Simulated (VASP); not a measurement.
# Geometry relaxation, with input and output: GaCuSe2 (part 1 of 4)

GaCuSe2 (8 atoms in the cell), computed with Kohn-Sham DFT of a periodic cell, PBE, VASP PAW PBE potentials, minimal, no spin polarisation (VASP 6.6.1).

The structure derives from an entry of the Crystallography Open Database.

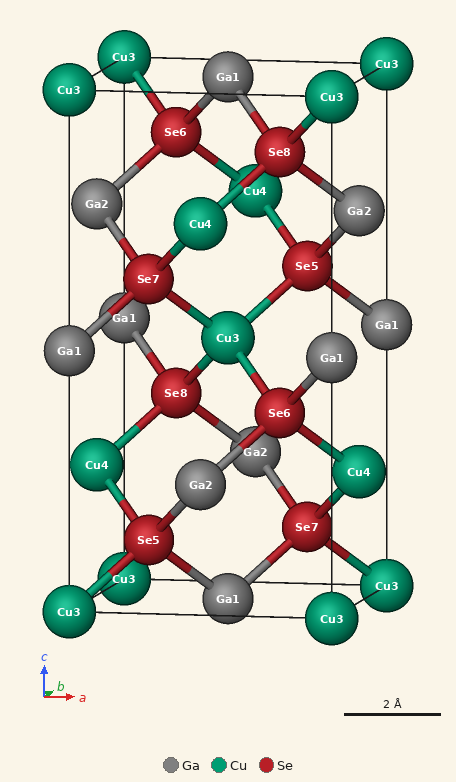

Figure 1. The input geometry (ball-and-stick view of the cell 2 times as large as that of the calculation, set on its symmetry axes, seen slightly off an axis; atoms are numbered from 1 in the order of the input). Near neighbours in the crystal (not all of them lie inside the picture): Ga has 4 Se at 2.42 Å; Cu has 4 Se at 2.42 Å; Se has 2 Cu at 2.42 Å and 2 Ga at 2.42 Å.

### INCAR
```
PREC = Accurate ; ENCUT = 300
EDIFF = 1E-6 ; ISMEAR = 1
SIGMA = 0.1 ; LREAL = F
LASPH = T ; NELM = 80
ALGO = Normal ; ISIF = 3
LWAVE = F ; LCHARG = F
GGA = PE ; IBRION = 2
NSW = 90 ; EDIFFG = -0.01
KPAR = 4
```

### KPOINTS
```
regular mesh
0
Gamma
  5 5 5
```

### POSCAR
```
GaCuSe2
1.0
   -2.8095500000      2.8095500000      5.5130000000
    2.8095500000     -2.8095500000      5.5130000000
    2.8095500000      2.8095500000     -5.5130000000
Ga Cu Se
2 2 4
Direct
    0.5000000000      0.5000000000      0.0000000000
    0.2500000000      0.7500000000      0.5000000000
    0.0000000000      0.0000000000      0.0000000000
    0.7500000000      0.2500000000      0.5000000000
    0.3750000000      0.3756200000      0.5006200000
    0.6243800000      0.1250000000      0.9993800000
    0.8750000000      0.8743800000      0.4993800000
    0.1256200000      0.6250000000      0.0006200000
```

Machine: 4 threads of Intel Xeon @ 2.50GHz (Skylake/Cascade Lake), 64 GiB of memory available, shared host.

Command:
```bash
cat potpaw_PBE.64/Ga/POTCAR potpaw_PBE.64/Cu/POTCAR potpaw_PBE.64/Se/POTCAR > POTCAR
mpirun -np 4 vasp_std > vasp.out
```

### OSZICAR
```
N       E                     dE             d eps       ncg     rms          rms(c)
DAV:   1     0.343872603513E+03    0.34387E+03   -0.15419E+04  1116   0.108E+03
DAV:   2     0.100478544606E+02   -0.33382E+03   -0.32416E+03  1137   0.294E+02
DAV:   3    -0.306402317837E+02   -0.40688E+02   -0.39951E+02  1584   0.117E+02
DAV:   4    -0.325945132118E+02   -0.19543E+01   -0.19340E+01  1563   0.255E+01
DAV:   5    -0.326647963291E+02   -0.70283E-01   -0.70201E-01  1510   0.480E+00    0.121E+01
DAV:   6    -0.327346225707E+02   -0.69826E-01   -0.32458E+01  1637   0.103E+02    0.895E+00
DAV:   7    -0.309842326791E+02    0.17504E+01   -0.74959E+00  1351   0.838E+01    0.422E+00
DAV:   8    -0.312498858889E+02   -0.26565E+00   -0.44461E+00  1810   0.297E+01    0.344E+00
DAV:   9    -0.310751047615E+02    0.17478E+00   -0.12607E+00  1708   0.230E+01    0.427E-01
DAV:  10    -0.310815103686E+02   -0.64056E-02   -0.65840E-02  1793   0.441E+00    0.324E-01
DAV:  11    -0.310819754986E+02   -0.46513E-03   -0.28392E-02  1793   0.370E+00    0.200E-01
DAV:  12    -0.310811869652E+02    0.78853E-03   -0.64700E-03  1761   0.186E+00    0.281E-02
DAV:  13    -0.310812243345E+02   -0.37369E-04   -0.44572E-04  1753   0.144E-01    0.188E-02
DAV:  14    -0.310812278199E+02   -0.34854E-05   -0.33939E-05  1762   0.841E-02    0.744E-03
DAV:  15    -0.310812292534E+02   -0.14335E-05   -0.48126E-06  1192   0.388E-02    0.233E-03
DAV:  16    -0.310812292822E+02   -0.28856E-07   -0.16810E-06   908   0.242E-02
   1 F= -.31081229E+02 E0= -.31081282E+02  d E =-.310812E+02
       N       E                     dE             d eps       ncg     rms          rms(c)
DAV:   1    -0.328929122941E+02   -0.18117E+01   -0.36635E+01  1320   0.100E+02    0.979E+00
DAV:   2    -0.315604199647E+02    0.13325E+01   -0.14901E+01  1242   0.119E+02    0.373E+00
DAV:   3    -0.312099134743E+02    0.35051E+00   -0.34094E+00  1481   0.389E+01    0.236E+00
DAV:   4    -0.311509280586E+02    0.58985E-01   -0.72705E-01  1695   0.110E+01    0.506E-01
DAV:   5    -0.311496412051E+02    0.12869E-02   -0.34129E-02  1793   0.250E+00    0.383E-01
DAV:   6    -0.311485303377E+02    0.11109E-02   -0.59727E-03  1694   0.760E-01    0.124E-01
DAV:   7    -0.311482122707E+02    0.31807E-03   -0.37333E-03  1748   0.820E-01    0.784E-02
DAV:   8    -0.311481878406E+02    0.24430E-04   -0.24921E-04  1765   0.262E-01    0.534E-02
DAV:   9    -0.311481957993E+02   -0.79587E-05   -0.29026E-05  1663   0.499E-02    0.211E-02
DAV:  10    -0.311481905489E+02    0.52504E-05   -0.27547E-05  1666   0.885E-02    0.652E-03
DAV:  11    -0.311481908904E+02   -0.34145E-06   -0.16629E-06   838   0.123E-02
   2 F= -.31148191E+02 E0= -.31148457E+02  d E =-.669616E-01
       N       E                     dE             d eps       ncg     rms          rms(c)
DAV:   1    -0.313142998969E+02   -0.16611E+00   -0.28225E+00  1317   0.273E+01    0.327E+00
DAV:   2    -0.312767670197E+02    0.37533E-01   -0.24517E+00  1281   0.332E+01    0.190E+00
DAV:   3    -0.311607164765E+02    0.11605E+00   -0.57762E-01  1315   0.215E+01    0.434E-01
DAV:   4    -0.311665693293E+02   -0.58529E-02   -0.13796E-01  1804   0.436E+00    0.628E-01
DAV:   5    -0.311592365313E+02    0.73328E-02   -0.49640E-02  1768   0.477E+00    0.150E-01
DAV:   6    -0.311596656349E+02   -0.42910E-03   -0.65057E-03  1549   0.411E-01    0.806E-02
DAV:   7    -0.311594827967E+02    0.18284E-03   -0.39930E-04  1591   0.170E-01    0.562E-02
DAV:   8    -0.311594003059E+02    0.82491E-04   -0.18911E-04  1898   0.238E-01    0.253E-02
DAV:   9    -0.311593902807E+02    0.10025E-04   -0.79997E-05  1801   0.123E-01    0.577E-03
DAV:  10    -0.311593894047E+02    0.87606E-06   -0.46882E-06  1305   0.388E-02
   3 F= -.31159389E+02 E0= -.31159509E+02  d E =-.781601E-01
       N       E                     dE             d eps       ncg     rms          rms(c)
DAV:   1    -0.311706343464E+02   -0.11244E-01   -0.43925E-01  1586   0.534E+00    0.673E-01
DAV:   2    -0.311708606990E+02   -0.22635E-03   -0.11156E-01  1604   0.675E+00    0.388E-01
DAV:   3    -0.311667815920E+02    0.40791E-02   -0.27217E-02  1493   0.404E+00    0.127E-01
DAV:   4    -0.311667048982E+02    0.76694E-04   -0.22425E-03  1482   0.232E-01    0.966E-02
DAV:   5    -0.311666245511E+02    0.80347E-04   -0.57907E-04  1642   0.566E-01    0.296E-02
DAV:   6    -0.311666070139E+02    0.17537E-04   -0.95893E-05  1786   0.173E-01    0.795E-03
DAV:   7    -0.311666069924E+02    0.21540E-07   -0.10402E-05  1659   0.288E-02    0.557E-03
DAV:   8    -0.311666067900E+02    0.20241E-06   -0.95898E-07   782   0.222E-02
   4 F= -.31166607E+02 E0= -.31166731E+02  d E =-.721739E-02
       N       E                     dE             d eps       ncg     rms          rms(c)
DAV:   1    -0.311777536726E+02   -0.11147E-01   -0.76624E-01  1586   0.704E+00    0.895E-01
DAV:   2    -0.311783435889E+02   -0.58992E-03   -0.20091E-01  1604   0.905E+00    0.523E-01
DAV:   3    -0.311709303536E+02    0.74132E-02   -0.48646E-02  1469   0.550E+00    0.166E-01
DAV:   4    -0.311708273396E+02    0.10301E-03   -0.43513E-03  1537   0.336E-01    0.131E-01
DAV:   5    -0.311706807795E+02    0.14656E-03   -0.11405E-03  1625   0.802E-01    0.405E-02
DAV:   6    -0.311706460874E+02    0.34692E-04   -0.18617E-04  1778   0.245E-01    0.105E-02
DAV:   7    -0.311706462257E+02   -0.13835E-06   -0.20302E-05  1753   0.373E-02    0.815E-03
DAV:   8    -0.311706459273E+02    0.29842E-06   -0.22349E-06   887   0.364E-02
   5 F= -.31170646E+02 E0= -.31170776E+02  d E =-.112565E-01
       N       E                     dE             d eps       ncg     rms          rms(c)
DAV:   1    -0.311708373359E+02   -0.19111E-03   -0.14807E-02  1593   0.976E-01    0.123E-01
DAV:   2    -0.311708447743E+02   -0.74384E-05   -0.36929E-03  1596   0.126E+00    0.714E-02
DAV:   3    -0.311707113535E+02    0.13342E-03   -0.92177E-04  1524   0.737E-01    0.238E-02
DAV:   4    -0.311707085897E+02    0.27638E-05   -0.64090E-05  1408   0.380E-02    0.175E-02
DAV:   5    -0.311707062084E+02    0.23813E-05   -0.16633E-05  1305   0.978E-02    0.533E-03
DAV:   6    -0.311707058618E+02    0.34657E-06   -0.23096E-06   767   0.301E-02
   6 F= -.31170706E+02 E0= -.31170836E+02  d E =-.113165E-01
       N       E                     dE             d eps       ncg     rms          rms(c)
DAV:   1    -0.311707094318E+02   -0.32234E-05   -0.10541E-03  1584   0.261E-01    0.327E-02
DAV:   2    -0.311707101146E+02   -0.68278E-06   -0.25714E-04  1619   0.331E-01    0.186E-02
DAV:   3    -0.311707009790E+02    0.91356E-05   -0.64417E-05  1532   0.195E-01    0.629E-03
DAV:   4    -0.311707008986E+02    0.80344E-07   -0.44898E-06  1293   0.983E-03
   7 F= -.31170701E+02 E0= -.31170831E+02  d E =-.113115E-01
       N       E                     dE             d eps       ncg     rms          rms(c)
DAV:   1    -0.311715559781E+02   -0.85500E-03   -0.23369E-02  1530   0.156E+00    0.197E-01
DAV:   2    -0.311712593761E+02    0.29660E-03   -0.54344E-03  1448   0.169E+00    0.115E-01
DAV:   3    -0.311709971192E+02    0.26226E-03   -0.15491E-03  1399   0.101E+00    0.625E-02
DAV:   4    -0.311709565850E+02    0.40534E-04   -0.25570E-04  1746   0.141E-01    0.180E-02
DAV:   5    -0.311709519945E+02    0.45905E-05   -0.17455E-05  1699   0.780E-02    0.115E-02
DAV:   6    -0.311709498195E+02    0.21750E-05   -0.17803E-05  1731   0.608E-02    0.272E-03
DAV:   7    -0.311709500246E+02   -0.20505E-06   -0.31897E-06   792   0.125E-02
   8 F= -.31170950E+02 E0= -.31171091E+02  d E =-.249126E-03
       N       E                     dE             d eps       ncg     rms          rms(c)
DAV:   1    -0.311711252625E+02   -0.17544E-03   -0.44987E-03  1538   0.681E-01    0.864E-02
DAV:   2    -0.311710671988E+02    0.58064E-04   -0.10362E-03  1455   0.733E-01    0.503E-02
DAV:   3    -0.311710169046E+02    0.50294E-04   -0.29844E-04  1413   0.442E-01    0.276E-02
DAV:   4    -0.311710088828E+02    0.80218E-05   -0.50783E-05  1746   0.616E-02    0.807E-03
DAV:   5    -0.311710078351E+02    0.10477E-05   -0.29801E-06   906   0.367E-02    0.510E-03
DAV:   6    -0.311710077368E+02    0.98366E-07   -0.74219E-06  1360   0.226E-02
   9 F= -.31171008E+02 E0= -.31171153E+02  d E =-.306838E-03
       N       E                     dE             d eps       ncg     rms          rms(c)
DAV:   1    -0.311714978157E+02   -0.48998E-03   -0.17803E-02  1522   0.134E+00    0.172E-01
DAV:   2    -0.311712679994E+02    0.22982E-03   -0.40399E-03  1448   0.145E+00    0.998E-02
DAV:   3    -0.311710712968E+02    0.19670E-03   -0.11710E-03  1413   0.874E-01    0.551E-02
DAV:   4    -0.311710397637E+02    0.31533E-04   -0.19971E-04  1753   0.124E-01    0.157E-02
DAV:   5    -0.311710362789E+02    0.34848E-05   -0.13704E-05  1640   0.690E-02    0.101E-02
DAV:   6    -0.311710346167E+02    0.16622E-05   -0.13393E-05  1669   0.515E-02    0.244E-03
DAV:   7    -0.311710348043E+02   -0.18766E-06   -0.28125E-06   669   0.118E-02
  10 F= -.31171035E+02 E0= -.31171188E+02  d E =-.333906E-03
       N       E                     dE             d eps       ncg     rms          rms(c)
DAV:   1    -0.311710711504E+02   -0.36534E-04   -0.12793E-03  1545   0.352E-01    0.463E-02
DAV:   2    -0.311710561162E+02    0.15034E-04   -0.30371E-04  1448   0.397E-01    0.274E-02
DAV:   3    -0.311710412655E+02    0.14851E-04   -0.87673E-05  1392   0.239E-01    0.147E-02
DAV:   4    -0.311710395074E+02    0.17581E-05   -0.14119E-05  1707   0.330E-02    0.442E-03
DAV:   5    -0.311710392069E+02    0.30057E-06   -0.62996E-07   607   0.181E-02
  11 F= -.31171039E+02 E0= -.31171191E+02  d E =-.338308E-03
       N       E                     dE             d eps       ncg     rms          rms(c)
DAV:   1    -0.311727943985E+02   -0.17549E-02   -0.42632E-02  1530   0.290E+00    0.342E-01
DAV:   2    -0.311721172199E+02    0.67718E-03   -0.22806E-02  1366   0.350E+00    0.196E-01
DAV:   3    -0.311710895053E+02    0.10277E-02   -0.58611E-03  1358   0.200E+00    0.742E-02
DAV:   4    -0.311710426318E+02    0.46873E-04   -0.74964E-04  1696   0.191E-01    0.394E-02
DAV:   5    -0.311710125036E+02    0.30128E-04   -0.13159E-04  1869   0.260E-01    0.167E-02
DAV:   6    -0.311710144983E+02   -0.19947E-05   -0.68489E-05  1825   0.827E-02    0.776E-03
DAV:   7    -0.311710123483E+02    0.21501E-05   -0.81049E-06  1615   0.349E-02    0.421E-03
DAV:   8    -0.311710123047E+02    0.43549E-07   -0.13668E-06   669   0.562E-03
  12 F= -.31171012E+02 E0= -.31171153E+02  d E =0.269022E-04
       N       E                     dE             d eps       ncg     rms          rms(c)
DAV:   1    -0.311716169260E+02   -0.60458E-03   -0.13049E-02  1530   0.160E+00    0.188E-01
DAV:   2    -0.311713942437E+02    0.22268E-03   -0.67772E-03  1358   0.194E+00    0.107E-01
DAV:   3    -0.311710943462E+02    0.29990E-03   -0.17487E-03  1372   0.107E+00    0.417E-02
DAV:   4    -0.311710729316E+02    0.21415E-04   -0.19975E-04  1648   0.904E-02    0.195E-02
DAV:   5    -0.311710656074E+02    0.73242E-05   -0.33249E-05  1868   0.133E-01    0.848E-03
DAV:   6    -0.311710660782E+02   -0.47081E-06   -0.17297E-05  1742   0.382E-02    0.412E-03
DAV:   7    -0.311710653624E+02    0.71579E-06   -0.13656E-06   659   0.197E-02
  13 F= -.31171065E+02 E0= -.31171212E+02  d E =-.261555E-04
```

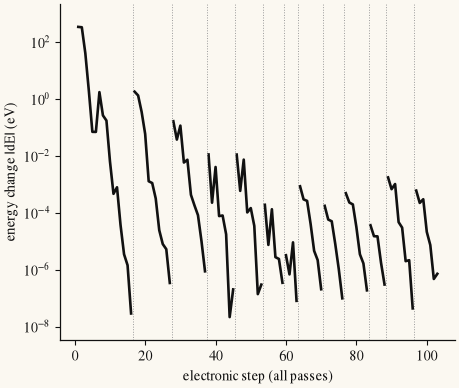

Figure 2. Convergence of the self-consistent field: energy change |dE| against the electronic step. Each stretch between dotted lines is the SCF of one geometry step of a relaxation. The 13 ionic steps take 4 to 16 electronic steps each. The density is held fixed in the first few steps, and dE rises again when its update begins.

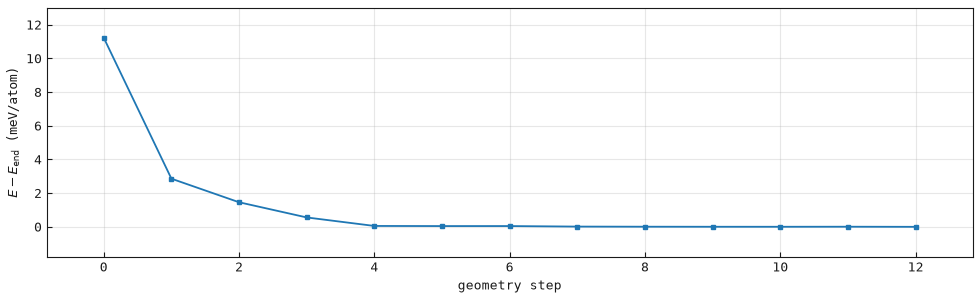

Figure 3. Progress of the relaxation, step by step (steps are counted from 0).

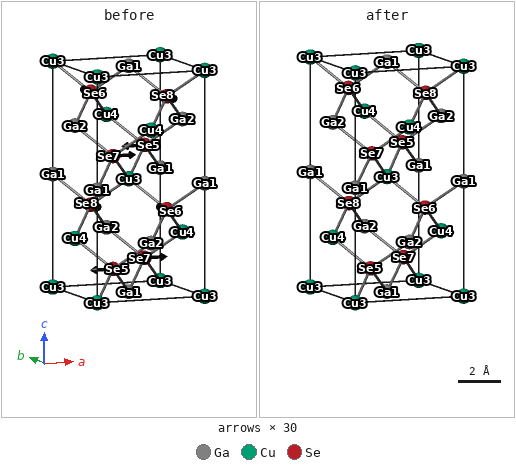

Figure 4. Before (left) and after (right) the relaxation, at one scale (ball-and-stick view of the cell 2 times as large as that of the calculation, set on its symmetry axes, seen slightly off an axis). The black arrows give the displacements (without the part carried along by the change of the cell), magnified 30 times. Over 12 geometry steps the energy falls by 11.2 meV per atom. The largest force component goes from 0.44 to 0.0053 eV/Å. The largest moves relative to the cell, 0.041 Å, are those of Se5, Se6, Se7 and Se8. Ga and Cu stay in place. Cell: a = b 5.619 → 5.669 Å (+0.9 %), c 11.026 → 11.224 Å (+1.8 %). Volume +3.6 %. Among the contacts that change: Ga1–Se5 2.416 → 2.468 Å, Cu3–Se5 2.420 → 2.425 Å. The space group stays I-42d (No. 122). (Atoms are counted from 1 in the order of the input.)

### Parts of OUTCAR
```
PREC = Accurate
   ENCUT = 300
   EDIFF = 1E-6
   ISMEAR = 1
   LREAL = F
   LASPH = T
   NELM = 80
   ISIF = 3
   GGA = PE
   IBRION = 2
   NSW = 90
   EDIFFG = -0.01

 ion  position               nearest neighbor table
   1  0.500  0.500  0.000-   7 2.42   8 2.42   5 2.42   6 2.42
   2  0.250  0.750  0.500-   5 2.42   6 2.42   8 2.42   7 2.42
   3  0.000  0.000  0.000-   6 2.42   8 2.42   7 2.42   5 2.42
   4  0.750  0.250  0.500-   5 2.42   7 2.42   6 2.42   8 2.42
   5  0.375  0.376  0.501-   2 2.42   1 2.42   4 2.42   3 2.42
   6  0.624  0.125  0.999-   2 2.42   1 2.42   4 2.42   3 2.42
   7  0.875  0.874  0.499-   1 2.42   2 2.42   3 2.42   4 2.42
   8  0.126  0.625  0.001-   1 2.42   2 2.42   3 2.42   4 2.42

  LATTYP: Found a body centered tetragonal cell.
 ALAT       =     5.6191000000
 C/A-ratio  =     1.9622359453

  Lattice vectors:

 A1 = (  -2.8095500000,   2.8095500000,   5.5130000000)
 A2 = (   2.8095500000,  -2.8095500000,   5.5130000000)
 A3 = (   2.8095500000,   2.8095500000,  -5.5130000000)

Analysis of symmetry for initial positions (statically):
=====================================================================
 Subroutine PRICEL returns:
 Original cell was already a primitive cell.

 Routine SETGRP: Setting up the symmetry group for a
 body centered tetragonal supercell.

 Subroutine GETGRP returns: Found  8 space group operations
 (whereof  4 operations were pure point group operations)
 out of a pool of 16 trial point group operations.

The static configuration has the point symmetry S_4 .
 The point group associated with its full space group is D_2d.

Analysis of symmetry for dynamics (positions and initial velocities):
=====================================================================
 Subroutine PRICEL returns:
 Original cell was already a primitive cell.

 Routine SETGRP: Setting up the symmetry group for a
 body centered tetragonal supercell.

 Subroutine GETGRP returns: Found  8 space group operations
 (whereof  4 operations were pure point group operations)
 out of a pool of 16 trial point group operations.

The dynamic configuration has the point symmetry S_4 .
 The point group associated with its full space group is D_2d.

 Subroutine INISYM returns: Found  8 space group operations
 (whereof  4 operations are pure point group operations),
 and found     1 'primitive' translations

----------------------------------------------------------------------------------------

                                     Primitive cell

  volume of cell :     174.0690

  direct lattice vectors                    reciprocal lattice vectors
    -2.809550000  2.809550000  5.513000000     0.000000000  0.177964443  0.090694722
     2.809550000 -2.809550000  5.513000000     0.177964443  0.000000000  0.090694722
     2.809550000  2.809550000 -5.513000000     0.177964443  0.177964443  0.000000000

  length of vectors
     6.795609715  6.795609715  6.795609715     0.199742022  0.199742022  0.251679728

  position of ions in fractional coordinates (direct lattice)
     0.500000000  0.500000000  0.000000000
     0.250000000  0.750000000  0.500000000
     0.000000000  0.000000000  0.000000000
     0.750000000  0.250000000  0.500000000
     0.375000000  0.375620000  0.500620000
     0.624380000  0.125000000  0.999380000
     0.875000000  0.874380000  0.499380000
     0.125620000  0.625000000  0.000620000

  ion indices of the primitive-cell ions
   primitive index   ion index
                 1           1
                 2           2
                 3           3
                 4           4
                 5           5
                 6           6
                 7           7
                 8           8

----------------------------------------------------------------------------------------

 KPOINTS: regular mesh

Automatic generation of k-mesh.
 Grid dimensions read from file:
 generate k-points for:    5    5    5

 Generating k-lattice:
```

Cost: the PBE cell relaxation behind this (8 atoms in its input) needed 3.3 min on 4 MPI ranks of Intel Xeon Platinum 8259CL (Skylake/Cascade Lake). The machine was shared, so the time is rough.
